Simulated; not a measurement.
Run report: Ir, atomic calculation

- system: a free Ir atom in the configuration [Xe] 4f14 5d7 6s2 (open shells shared over both j by 2j + 1).
- method: Dirac Kohn-Sham, PBE, spin-unpolarised, spherical densities, finite nucleus (the in-house radial solver)

The input:
```
Z 77
configuration [Xe] 4f14 5d7 6s2 6p0 7s0
relativity Dirac
functional pbe,pbe
spin unpolarised
j_filling average
nucleus finite rms 5.4032 fm
c 137.035999084
```

Energies in input and log are in hartree, lengths in bohr (the nuclear radius in fm).

Launched within a batch (the task file carries these settings):
```bash
python <driver script> task.json out
```

The program's output:
```
1s1/2   1   2.0000       -2792.32486919
2s1/2   1   2.0000        -488.13442588
2p1/2   1   2.0000        -467.72268435
2p3/2   1   4.0000        -407.91388704
3s1/2   1   2.0000        -114.16212582
3p1/2   1   2.0000        -104.98748710
3p3/2   1   4.0000         -91.89199932
3d3/2   1   4.0000         -76.52623271
3d5/2   1   6.0000         -73.69609699
4s1/2   1   2.0000         -24.35215205
4p1/2   1   2.0000         -20.47535808
4p3/2   1   4.0000         -17.37838697
4d3/2   1   4.0000         -11.01279324
4d5/2   1   6.0000         -10.43786720
4f5/2   1   6.0000          -2.34345260
4f7/2   1   8.0000          -2.22882234
5s1/2   1   2.0000          -3.59021331
5p1/2   1   2.0000          -2.37253186
5p3/2   1   4.0000          -1.87341950
5d3/2   1   2.8000          -0.29055191
5d5/2   1   4.2000          -0.24555500
6s1/2   1   2.0000          -0.23283142
6p1/2   1   0.0000          -0.06096102
6p3/2   1   0.0000          -0.03965695
7s1/2   1   0.0000          -0.00136542
Etot -17854.544211906607
Ekin 20334.79759235472
Encl -44801.04169656741
Eh 6960.544169694238
Exc -348.84427738815486
err 5.1911195120482645e-09
it 15
```

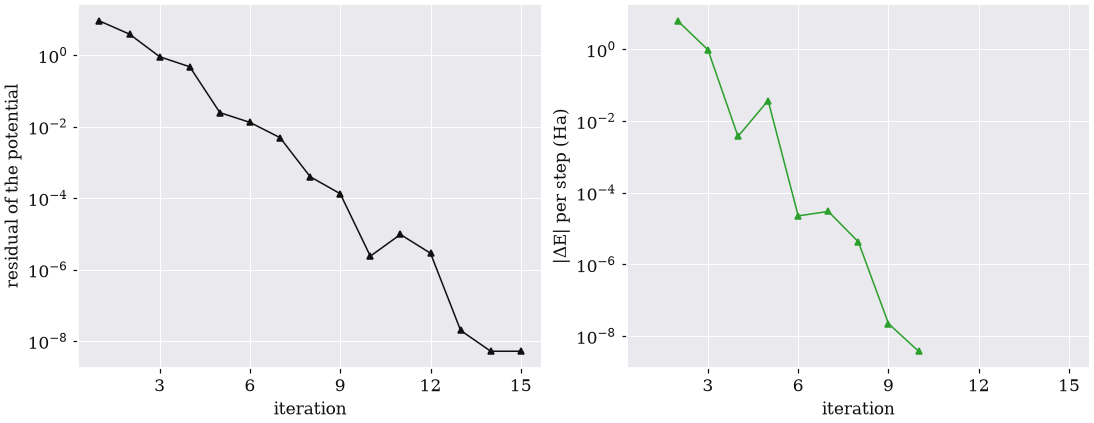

Figure 1. Convergence: residual of the potential and change of the energy from step to step (the smallest changes aren't drawn) against the iteration. The residual comes down, with one marked jump up, by a factor of about 4, at step 11. It goes from 9.1 to 5.2×10⁻⁹ in 15 steps.

Orbitals:

| orbital | occupation | energy (eV) | ⟨r⟩ (bohr) | outer maximum (bohr) |
| --- | --- | --- | --- | --- |
| 1s | 2 | −75983.0 | 0.01744 | 0.0108 |
| 2s | 2 | −13282.8 | 0.07297 | 0.0625 |
| 2p1/2 | 2 | −12727.4 | 0.06017 | 0.0462 |
| 2p3/2 | 4 | −11099.9 | 0.06848 | 0.0534 |
| 3s | 2 | −3106.5 | 0.1899 | 0.176 |
| 3p1/2 | 2 | −2856.9 | 0.1801 | 0.164 |
| 3p3/2 | 4 | −2500.5 | 0.1954 | 0.179 |
| 3d3/2 | 4 | −2082.4 | 0.1705 | 0.140 |
| 3d5/2 | 6 | −2005.4 | 0.1752 | 0.144 |
| 4s | 2 | −662.656 | 0.4233 | 0.398 |
| 4p1/2 | 2 | −557.163 | 0.4267 | 0.397 |
| 4p3/2 | 4 | −472.890 | 0.4604 | 0.427 |
| 4d3/2 | 4 | −299.673 | 0.4719 | 0.421 |
| 4d5/2 | 6 | −284.029 | 0.4832 | 0.431 |
| 5s | 2 | −97.695 | 0.9788 | 0.892 |
| 5p1/2 | 2 | −64.560 | 1.065 | 0.947 |
| 4f5/2 | 6 | −63.769 | 0.5314 | 0.393 |
| 4f7/2 | 8 | −60.649 | 0.5391 | 0.397 |
| 5p3/2 | 4 | −50.978 | 1.165 | 1.03 |
| 5d3/2 | 2.8 | −7.906 | 1.675 | 1.28 |
| 5d5/2 | 4.2 | −6.682 | 1.755 | 1.32 |
| 6s | 2 | −6.336 | 2.901 | 2.40 |
| 6p1/2 | 0 | −1.659 | 4.176 | 3.15 |
| 6p3/2 | 0 | −1.079 | 4.848 | 3.63 |

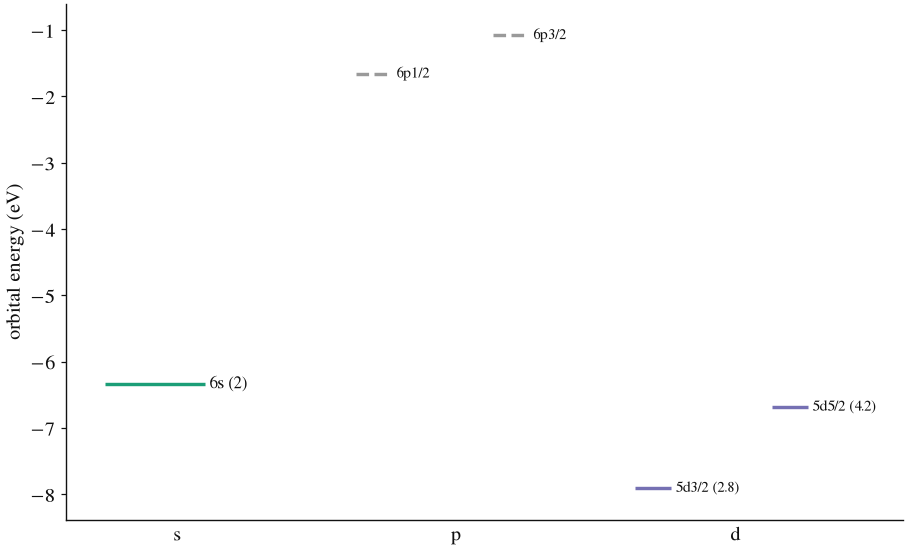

Figure 2. The outer levels are drawn by angular momentum (occupations in brackets, the lower j at the left of each column, empty levels dashed). The highest occupied level is 6s at −6.34 eV. From the top down the occupied levels run 6s (−6.34 eV), 5d5/2 (−6.68 eV), 5d3/2 (−7.91 eV). The lowest empty level drawn is 6p1/2 at −1.66 eV. Spin-orbit splittings: 6p 0.580 eV, 5d 1.22 eV. The open 5d shell lies under a filled one.

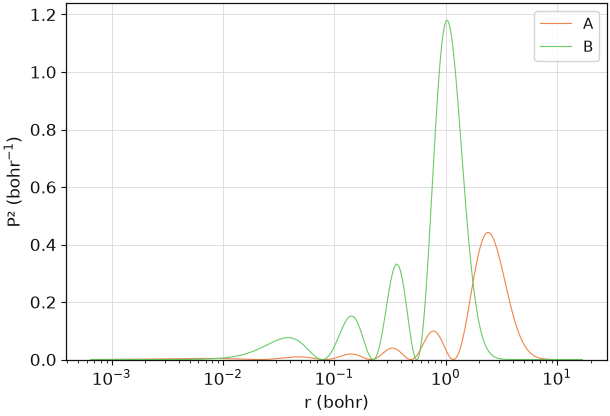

Figure 3. The radial probability densities P² (large components) of 5p3/2 and 6s. A is 6s; B is 5p3/2. 5p3/2: outer maximum at 1.03 bohr, ⟨r⟩ = 1.16 bohr, 3 nodes, eigenvalue −51.0 eV; 6s: outer maximum at 2.40 bohr, ⟨r⟩ = 2.90 bohr, 5 nodes, eigenvalue −6.34 eV.

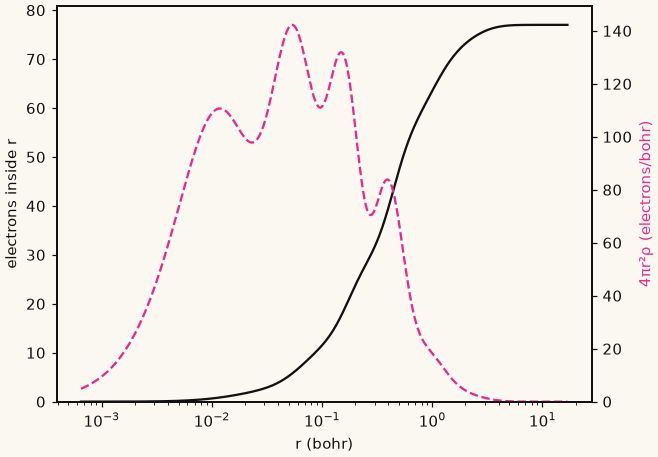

Figure 4. The number of electrons inside radius r (solid) and the radial density 4πr²ρ (dashed). The count levels off at 77 electrons. Half of them lie within 0.387 bohr, 90 % within 1.41 bohr and 99 % within 3.44 bohr. The radial density has minima at 0.0231, 0.0959 and 0.278 bohr, where the count stands at 2.0, 11.0 and 30.0; these part the shells that the density resolves.

Key numbers:

```tsv
quantity	value
outcome	converged
total energy	−17854.5442 hartree
kinetic energy	20334.7976 hartree
electron–nucleus energy	−44801.0417 hartree
Hartree energy	6960.5442 hartree
exchange–correlation energy	−348.844277 hartree
radius at density 0.001 e/bohr³	4.53 bohr
SCF iterations	15
hardware	1 CPU thread, shared host
```

Time and hardware: the run behind this took 0.25 s (wall time) on one thread (processor not recorded).
